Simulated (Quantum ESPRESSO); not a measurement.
## Angle-resolved view of the (111) face of fcc Cu (8-atom slab)

Aim: the bands that angle-resolved photoemission would see on the (111) face of fcc Cu (8-atom slab), and the vacuum level.

From the literature, measured:
- Work function, clean Cu(111) surface: 4.7 eV (secondary electron cutoff in photoemission; sputtered and annealed single crystal; 300 K). “Interplay of Adsorption Geometry and Work Function Evolution at the TCNE/Cu(111) Interface”, 2023, pmc:10749461.
- Band energy, onset of the Cu(111) surface state relative to the Fermi level (sample bias): -0.6 V (scanning tunnelling spectroscopy; sputtered and annealed single-crystal surface; 4.5 K; approximate start of the surface-state step in a dI/dV spectrum, given as sample bias; not a fitted band minimum). “Realization of large-area ultraflat chiral blue phosphorene”, 2024, pmc:10850065.
- Work function, clean Cu(111): 4.95 eV (clean metal surface, literature; Literature value cited from prior work). Quoted in “Low-Energy Electron Reflectivity of Graphene on Copper and other Substrates”, 2013, arxiv:1303.2904.

Main program and level: Quantum ESPRESSO 7.5; DFT, PBEsol, plane waves, ultrasoft GBRV pseudopotentials, scalar-relativistic.

### 1. Starting point

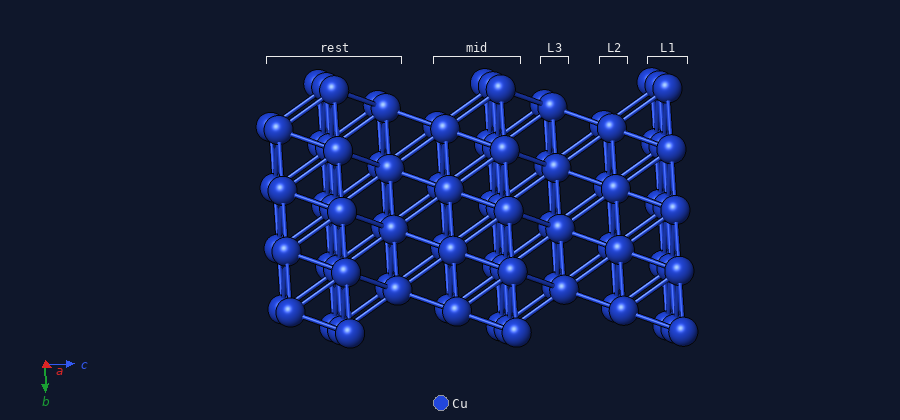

The starting structure, seen from the side, with the c axis across the page (copper blue). 2×4×1 cells are drawn. Some periodic images of atoms are drawn too.

The cell holds 8 atoms: 8 Cu. Its edges and angles: a = 2.556 Å, b = 2.556 Å, c = 28.610 Å, α = 90.0°, β = 90.0°, γ = 60.0°. It derives from Cu. How the cell was made: stoichiometric; both faces alike; layers: 8. Regions: L1, 1 atom (1 Cu); L2, 1 atom (1 Cu); L3, 1 atom (1 Cu); mid, 2 atoms (2 Cu); rest, 3 atoms (3 Cu). Vacuum lies along c.

### 2. Relaxing the atoms

Levels and vacuum steps follow bond lengths, so the atoms are relaxed first. 2 atoms are held to stand for the bulk.

relax.in reads:

```
&control
  calculation = 'relax'
  prefix = 'pes'
  outdir = './tmp'
  pseudo_dir = './pp'
  tprnfor = .true.
  nstep = 45
  forc_conv_thr = 0.00117
/
&system
  ibrav = 0
  nat = 8
  ntyp = 1
  ecutwfc = 40.0
  ecutrho = 200.0
  occupations = 'smearing'
  nbnd = 84
  smearing = 'fd'
  degauss = 0.00367
/
&electrons
  conv_thr = 4.8e-08
  mixing_beta = 0.3
  electron_maxstep = 120
  mixing_mode = 'local-TF'
/
&ions
/
ATOMIC_SPECIES
Cu 63.5460 cu_pbesol_v1.2.uspp.F.UPF
CELL_PARAMETERS angstrom
 2.556191014 0.000000000 0.000000000
 1.278095507 2.213726355 0.000000000
 0.000000000 0.000000000 28.609848562
ATOMIC_POSITIONS crystal
Cu 0.000000000 0.000000000 0.755329009
Cu 0.666666667 0.666666667 0.682377864
Cu 0.333333333 0.333333333 0.609426718
Cu 0.000000000 0.000000000 0.536475573 0 0 0
Cu 0.666666667 0.666666667 0.463524427 0 0 0
Cu 0.333333333 0.333333333 0.390573282
Cu 0.000000000 0.000000000 0.317622136
Cu 0.666666667 0.666666667 0.244670991
K_POINTS automatic
12 12 1 0 0 0
```

Command:

```sh
> OMP_NUM_THREADS=1 mpirun -n 4 pw.x -nk 4 -in relax.in > relax.out
```

The log of the run:

```text
Program PWSCF v.7.5 starts

     This program is part of the open-source Quantum ESPRESSO suite
     for quantum simulation of materials; please cite
         "P. Giannozzi et al., J. Phys.:Condens. Matter 21 395502 (2009);
         "P. Giannozzi et al., J. Phys.:Condens. Matter 29 465901 (2017);
         "P. Giannozzi et al., J. Chem. Phys. 152 154105 (2020);
          URL
     in publications or presentations arising from this work. More details at

     Parallel version (MPI & OpenMP), running on       4 processor cores
     Number of MPI processes:                 4
     Threads/MPI process:                     1

     MPI processes distributed on     1 nodes
     4600 MiB available memory on the printing compute node when the environment starts

     Current dimensions of program PWSCF are:
     Max number of different atomic species (ntypx) = 10
     Max number of k-points (npk) =  40000
     Max angular momentum in pseudopotentials (lmaxx) =  4
     Message from routine setup:
     using ibrav=0 with symmetry is DISCOURAGED, use correct ibrav instead

     K-points division:     npool     =       4
     Subspace diagonalization in iterative solution of the eigenvalue problem:
     a serial algorithm will be used

     G-vector sticks info
     --------------------
     sticks:   dense  smooth     PW     G-vecs:    dense   smooth      PW
     Sum         313     253     85                52059    37417    7289

     Using Slab Decomposition

     bravais-lattice index     =            0
     lattice parameter (alat)  =       4.8305  a.u.
     unit-cell volume          =    1092.5200 (a.u.)^3
     number of atoms/cell      =            8
     number of atomic types    =            1
     number of electrons       =       152.00
     number of Kohn-Sham states=           84
     kinetic-energy cutoff     =      40.0000  Ry
     charge density cutoff     =     200.0000  Ry
     scf convergence threshold =      4.8E-08
     mixing beta               =       0.3000
     number of iterations used =            8  local-TF  mixing
     energy convergence thresh.=      1.0E-04
     force convergence thresh. =      1.2E-03
     Exchange-correlation= SLA  PW   PSX  PSC
                           (   1   4  10   8   0   0   0)
     nstep                     =           45

     celldm(1)=   4.830501  celldm(2)=   0.000000  celldm(3)=   0.000000
     celldm(4)=   0.000000  celldm(5)=   0.000000  celldm(6)=   0.000000

     crystal axes: (cart. coord. in units of alat)
               a(1) = (   1.000000   0.000000   0.000000 )
               a(2) = (   0.500000   0.866025   0.000000 )
               a(3) = (   0.000000   0.000000  11.192375 )

     reciprocal axes: (cart. coord. in units 2 pi/alat)
               b(1) = (  1.000000 -0.577350  0.000000 )
               b(2) = (  0.000000  1.154701  0.000000 )
               b(3) = (  0.000000  0.000000  0.089347 )

     PseudoPot. # 1 for Cu read from file:
     ./pp/cu_pbesol_v1.2.uspp.F.UPF
     Pseudo is Ultrasoft + core correction, Zval = 19.0
     Generated by new atomic code, or converted to UPF format
     Using radial grid of  867 points,  6 beta functions with:
                l(1) =   0
                l(2) =   0
                l(3) =   1
                l(4) =   1
                l(5) =   2
                l(6) =   2
     Q(r) pseudized with  8 coefficients,  rinner =    1.150   1.150   1.150
                                                       1.150   1.150

     atomic species   valence    mass     pseudopotential
     Cu               19.00    63.54600     Cu( 1.00)

     12 Sym. Ops., with inversion, found ( 6 have fractional translation)

   Cartesian axes

     site n.     atom                  positions (alat units)
         1        Cu     tau(   1) = (   0.0000000   0.0000000   8.4539256  )
         2        Cu     tau(   2) = (   1.0000000   0.5773503   7.6374290  )
         3        Cu     tau(   3) = (   0.5000000   0.2886751   6.8209324  )
         4        Cu     tau(   4) = (   0.0000000   0.0000000   6.0044358  )
         5        Cu     tau(   5) = (   1.0000000   0.5773503   5.1879392  )
         6        Cu     tau(   6) = (   0.5000000   0.2886751   4.3714427  )
         7        Cu     tau(   7) = (   0.0000000   0.0000000   3.5549461  )
         8        Cu     tau(   8) = (   1.0000000   0.5773503   2.7384495  )

     number of k points=    19  Fermi-Dirac smearing, width (Ry)=  0.0037
                       cart. coord. in units 2pi/alat
        k(    1) = (   0.0000000   0.0000000   0.0000000), wk =   0.0138889
        k(    2) = (   0.0000000   0.0962250   0.0000000), wk =   0.0833333
        k(    3) = (   0.0000000   0.1924501   0.0000000), wk =   0.0833333
        k(    4) = (   0.0000000   0.2886751   0.0000000), wk =   0.0833333
        k(    5) = (   0.0000000   0.3849002   0.0000000), wk =   0.0833333
        k(    6) = (   0.0000000   0.4811252   0.0000000), wk =   0.0833333
        k(    7) = (   0.0000000  -0.5773503   0.0000000), wk =   0.0416667
        k(    8) = (   0.0833333   0.1443376   0.0000000), wk =   0.0833333
        k(    9) = (   0.0833333   0.2405626   0.0000000), wk =   0.1666667
        k(   10) = (   0.0833333   0.3367877   0.0000000), wk =   0.1666667
        k(   11) = (   0.0833333   0.4330127   0.0000000), wk =   0.1666667
        k(   12) = (   0.0833333  -0.6254628   0.0000000), wk =   0.1666667
        k(   13) = (   0.1666667   0.2886751   0.0000000), wk =   0.0833333
        k(   14) = (   0.1666667   0.3849002   0.0000000), wk =   0.1666667
        k(   15) = (   0.1666667  -0.6735753   0.0000000), wk =   0.1666667
        k(   16) = (   0.1666667  -0.5773503   0.0000000), wk =   0.0833333
        k(   17) = (   0.2500000  -0.7216878   0.0000000), wk =   0.0833333
        k(   18) = (   0.2500000  -0.6254628   0.0000000), wk =   0.1666667
        k(   19) = (   0.3333333  -0.5773503   0.0000000), wk =   0.0277778

     Dense  grid:    52059 G-vectors     FFT dimensions: (  24,  24, 243)

     Smooth grid:    37417 G-vectors     FFT dimensions: (  24,  24, 225)

     Estimated max dynamical RAM per process >     120.16 MB

     Estimated total dynamical RAM >     442.51 MB

     Initial potential from superposition of free atoms

     starting charge     144.0000, renormalised to     152.0000

     negative rho (up, down):  1.535E-04 0.000E+00
     Starting wfcs are  104 randomized atomic wfcs

     total cpu time spent up to now is        2.3 secs

     per-process dynamical memory:    75.1 Mb

     Self-consistent Calculation

     iteration #  1     ecut=    40.00 Ry     beta= 0.30
[...]
Cu               0.6666666670        0.6666666670        0.2454464622

     XML data file
     NEW-OLD atomic charge density approx. for the potential

[...]
per-process dynamical memory:    98.6 Mb

     Self-consistent Calculation

[...]
End of self-consistent calculation

[...]
k = 0.0000-0.5774 0.0000 (  4688 PWs)   bands (ev):

[...]
k = 0.0833-0.6255 0.0000 (  4687 PWs)   bands (ev):

[...]
k = 0.1667-0.6736 0.0000 (  4697 PWs)   bands (ev):

[...]
k = 0.1667-0.5774 0.0000 (  4721 PWs)   bands (ev):

[...]
[... cut ...]
  0.00000000   -0.00121905
     atom    3 type  1   force =     0.00000000    0.00000000   -0.00684727
     atom    4 type  1   force =     0.00000000   -0.00000000   -0.00344797
     atom    5 type  1   force =     0.00000000    0.00000000    0.00344797
     atom    6 type  1   force =     0.00000000   -0.00000000    0.00684727
     atom    7 type  1   force =    -0.00000000    0.00000000    0.00121905
     atom    8 type  1   force =     0.00000000    0.00000000   -0.00294429

     Total force =     0.010681     Total SCF correction =     0.000185
     Energy error            =      5.0E-04 Ry
     Gradient error          =      6.8E-03 Ry/Bohr

     number of scf cycles    =  11
     number of bfgs steps    =  10

     energy             old  =   -3227.9941746683 Ry
     energy             new  =   -3227.9946717312 Ry

     CASE: energy            _new < energy            _old

     new trust radius        =       0.0437183941 bohr
     new conv_thr            =       0.0000000024 Ry

ATOMIC_POSITIONS (crystal)
Cu               0.0000000000       -0.0000000000        0.7483875479
Cu               0.6666666670        0.6666666670        0.6780030792
Cu               0.3333333330        0.3333333330        0.6078079819
Cu               0.0000000000        0.0000000000        0.5364755730    0   0   0
Cu               0.6666666670        0.6666666670        0.4635244270    0   0   0
Cu               0.3333333330        0.3333333330        0.3921920181
Cu               0.0000000000       -0.0000000000        0.3219969208
Cu               0.6666666670        0.6666666670        0.2516124521

     XML data file
     NEW-OLD atomic charge density approx. for the potential

[...]
per-process dynamical memory:    98.6 Mb

     Self-consistent Calculation

[...]
total energy              =   -3227.99492050 Ry
     estimated scf accuracy    <       0.00048031 Ry

     iteration # 10     ecut=    40.00 Ry     beta= 0.30
     Davidson diagonalization with overlap
     ethr =  2.27E-07,  avg # of iterations =  1.9

     negative rho (up, down):  1.194E-06 0.000E+00

     total cpu time spent up to now is     1081.7 secs

     total energy              =   -3227.99493926 Ry
     estimated scf accuracy    <       0.00004568 Ry

     iteration # 11     ecut=    40.00 Ry     beta= 0.30
     Davidson diagonalization with overlap
     ethr =  3.01E-08,  avg # of iterations =  2.6

     negative rho (up, down):  2.918E-06 0.000E+00

     total cpu time spent up to now is     1086.7 secs

     total energy              =   -3227.99495571 Ry
     estimated scf accuracy    <       0.00004616 Ry

     iteration # 12     ecut=    40.00 Ry     beta= 0.30
     Davidson diagonalization with overlap
     ethr =  3.01E-08,  avg # of iterations =  3.4

     negative rho (up, down):  2.982E-05 0.000E+00

     total cpu time spent up to now is     1091.7 secs

     total energy              =   -3227.99496646 Ry
     estimated scf accuracy    <       0.00000308 Ry

     iteration # 13     ecut=    40.00 Ry     beta= 0.30
     Davidson diagonalization with overlap
     ethr =  2.02E-09,  avg # of iterations =  5.3

     negative rho (up, down):  2.489E-05 0.000E+00

     total cpu time spent up to now is     1097.8 secs

     total energy              =   -3227.99496757 Ry
     estimated scf accuracy    <       0.00000116 Ry

     iteration # 14     ecut=    40.00 Ry     beta= 0.30
     Davidson diagonalization with overlap
     ethr =  7.65E-10,  avg # of iterations =  1.4

     negative rho (up, down):  6.861E-05 0.000E+00

     total cpu time spent up to now is     1102.5 secs

     total energy              =   -3227.99496798 Ry
     estimated scf accuracy    <       0.00000052 Ry

     iteration # 15     ecut=    40.00 Ry     beta= 0.30
     Davidson diagonalization with overlap
     ethr =  3.40E-10,  avg # of iterations =  2.4

     negative rho (up, down):  7.844E-05 0.000E+00

     total cpu time spent up to now is     1107.4 secs

     total energy              =   -3227.99496800 Ry
     estimated scf accuracy    <       0.00000003 Ry

     iteration # 16     ecut=    40.00 Ry     beta= 0.30
     Davidson diagonalization with overlap
     ethr =  1.84E-11,  avg # of iterations =  2.2

     negative rho (up, down):  7.822E-05 0.000E+00

     total cpu time spent up to now is     1113.0 secs

     total energy              =   -3227.99496801 Ry
     estimated scf accuracy    <          5.0E-09 Ry

     iteration # 17     ecut=    40.00 Ry     beta= 0.30
     Davidson diagonalization with overlap
     ethr =  3.31E-12,  avg # of iterations =  2.1

     negative rho (up, down):  7.683E-05 0.000E+00

     total cpu time spent up to now is     1117.5 secs

     End of self-consistent calculation

[...]
k = 0.0000 0.3849 0.0000 (  4666 PWs)   bands (ev):

[...]
k = 0.0000 0.4811 0.0000 (  4674 PWs)   bands (ev):

[...]
k = 0.0000-0.5774 0.0000 (  4688 PWs)   bands (ev):

[...]
11.2035  11.6905  12.2637  12.8543

          k = 0.0833 0.1443 0.0000 (  4611 PWs)   bands (ev):

  -105.0049-105.0049-104.9896-104.9879-104.9817-104.9770-104.7191-104.7191
[...]
8.3773  12.1548  12.3058  13.1963

          k = 0.0833 0.2406 0.0000 (  4642 PWs)   bands (ev):

  -105.0026-105.0026-104.9871-104.9858-104.9800-104.9756-104.7171-104.7171
[...]
9.6732  12.7152  13.1294  13.9750

          k = 0.0833 0.3368 0.0000 (  4651 PWs)   bands (ev):

  -104.9998-104.9998-104.9842-104.9834-104.9780-104.9742-104.7148-104.7148
[...]
11.2307  13.5547  14.3302  15.0848

          k = 0.0833 0.4330 0.0000 (  4662 PWs)   bands (ev):

  -104.9975-104.9975-104.9817-104.9813-104.9761-104.9732-104.7127-104.7127
[...]
12.5036  12.8138  13.2365  13.8318

          k = 0.0833-0.6255 0.0000 (  4687 PWs)   bands (ev):

  -104.9961-104.9961-104.9802-104.9801-104.9749-104.9727-104.7115-104.7115
[...]
11.3643  11.8813  12.4793  13.0791

          k = 0.1667 0.2887 0.0000 (  4645 PWs)   bands (ev):

  -105.0002-105.0002-104.9846-104.9838-104.9783-104.9744-104.7151-104.7151
[...]
11.0105  13.4652  14.1518  14.9833

          k = 0.1667 0.3849 0.0000 (  4660 PWs)   bands (ev):

  -104.9978-104.9978-104.9821-104.9817-104.9764-104.9733-104.7130-104.7130
[...]
1.4262   1.6048   1.9773   2.3319   2.6627   2.8987   3.0866   3.1758
     3.2561   3.4254   3.4357   3.5418   3.5888   3.7121   3.7340   3.8420
     3.9775   4.0546   4.0952   4.1307   4.2613   4.3616   4.3851   4.5779
     4.5823   4.6556   4.8368   4.9424   4.9886   5.0300   5.1031   5.1853
     5.2656   5.3468   5.5053   5.5860   5.6515   5.6744   5.7012   5.7599
     6.0573   6.1099   6.2159   6.5579   7.2925   8.3453   9.7073  11.2131
    12.5753  14.2191  14.5940  15.0434

          k = 0.1667-0.6736 0.0000 (  4697 PWs)   bands (ev):

  -104.9961-104.9961-104.9802-104.9801-104.9749-104.9727-104.7116-104.7116
   -62.5865 -62.5859 -62.5759 -62.5753 -62.5635 -62.5603 -62.5527 -62.5414
   -62.5330 -62.5292 -62.5282 -62.5235 -62.5156 -62.5129 -62.5060 -62.5023
   -62.
[key lines of the parts left out:]
the Fermi energy is     7.2626 ev
convergence has been achieved in  14 iterations
```

The job ended after 23 min (4 MPI ranks of Arm Neoverse V1, shared host; 1.5 h of CPU time).

The steps of the relaxation:

| step | energy less that of the first step (eV) | largest force (eV/Å) |
| --- | --- | --- |
| 1 | 0.0000 | 0.2875 |
| 2 | -0.0034 | 0.2570 |
| 3 | -0.0068 | 0.2519 |
| 4 | -0.0115 | 0.2227 |
| 5 | -0.0176 | 0.1774 |
| 6 | -0.0247 | 0.1337 |
| 7 | -0.0313 | 0.1918 |
| 8 | -0.0345 | 0.2186 |
| 9 | -0.0382 | 0.2122 |
| 10 | -0.0448 | 0.1755 |
| 11 | -0.0515 | 0.1761 |
| 12 | -0.0556 | 0.1580 |
| 13 | -0.0565 | 0.1961 |
| 14 | -0.0571 | 0.2057 |
| 15 | -0.0572 | 0.2031 |

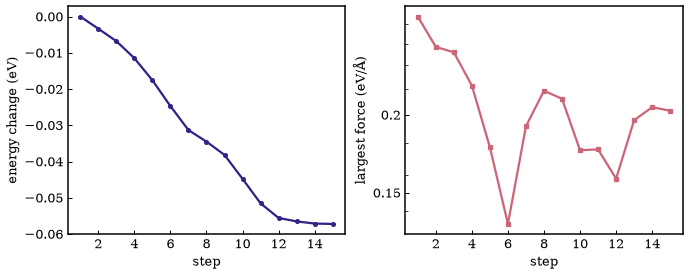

Energy and largest force along the relaxation.

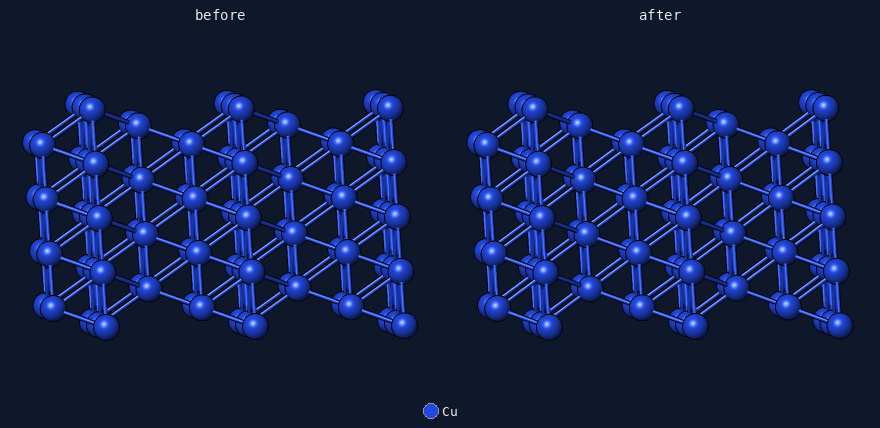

Before and after, at one scale.

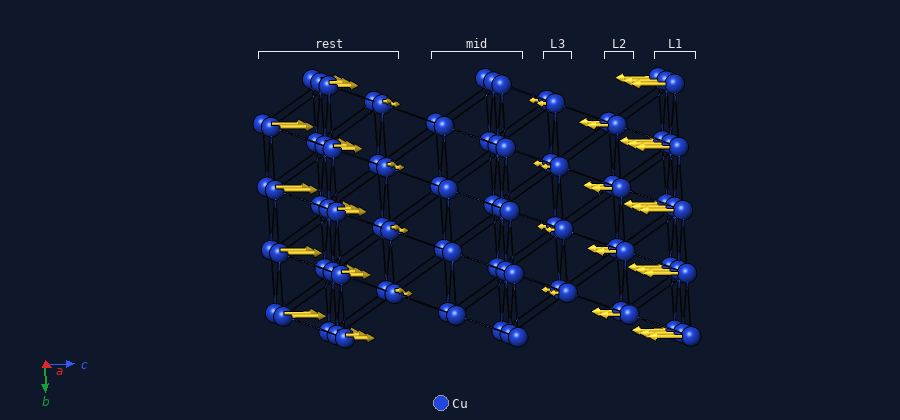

Displacements in the relaxation, exaggerated; the longest in the cell stands for 0.19 Å. 2×4×1 cells are drawn. Some periodic images of atoms are drawn too.

The atoms that moved most (Å):

| atom | dx | dy | dz | length |
| --- | --- | --- | --- | --- |
| Cu8 | 0.000 | 0.000 | 0.189 | 0.189 |
| Cu1 | 0.000 | 0.000 | -0.189 | 0.189 |
| Cu2 | 0.000 | 0.000 | -0.120 | 0.120 |
| Cu7 | 0.000 | 0.000 | 0.120 | 0.120 |
| Cu3 | 0.000 | 0.000 | -0.057 | 0.057 |
| Cu6 | 0.000 | 0.000 | 0.057 | 0.057 |

Final coordinates:

```cif
data_structure
_symmetry_space_group_name_H-M 'P 1'
_symmetry_Int_Tables_number 1
_cell_length_a 2.5562
_cell_length_b 2.5562
_cell_length_c 28.6098
_cell_angle_alpha 90.000
_cell_angle_beta 90.000
_cell_angle_gamma 60.000
_cell_volume 161.89
loop_
_atom_site_label
_atom_site_type_symbol
_atom_site_fract_x
_atom_site_fract_y
_atom_site_fract_z
_atom_site_occupancy
Cu1 Cu 0.00000 0.00000 0.74873 1
Cu2 Cu 0.66667 0.66667 0.67818 1
Cu3 Cu 0.33333 0.33333 0.60744 1
Cu4 Cu 0.00000 0.00000 0.53648 1
Cu5 Cu 0.66667 0.66667 0.46352 1
Cu6 Cu 0.33333 0.33333 0.39256 1
Cu7 Cu 0.00000 0.00000 0.32182 1
Cu8 Cu 0.66667 0.66667 0.25127 1
```

Numbers from this step:

- free energy: -43919.1106 eV
- Fermi energy: 7.288 eV

The relaxation ends 7.2 meV an atom lower, with a reported largest force of 0.20 eV/Å.

[end of part 1 of 3]

[Logs are printed without paths, hosts, clocks, repeated set-up lines and the standing remarks that a program may print on its own settings, such as how far it seeks lower states.]

[Hosts, paths, dates, database ids (printed as entryN), source tags and the programs' standing remarks are cut or masked in the printed files.]

[Maps of the electrostatic potential energy from the unnamed code leave out the sawtooth potential of an applied field or a dipole correction, so their vacuum need not be flat; work functions include it.]
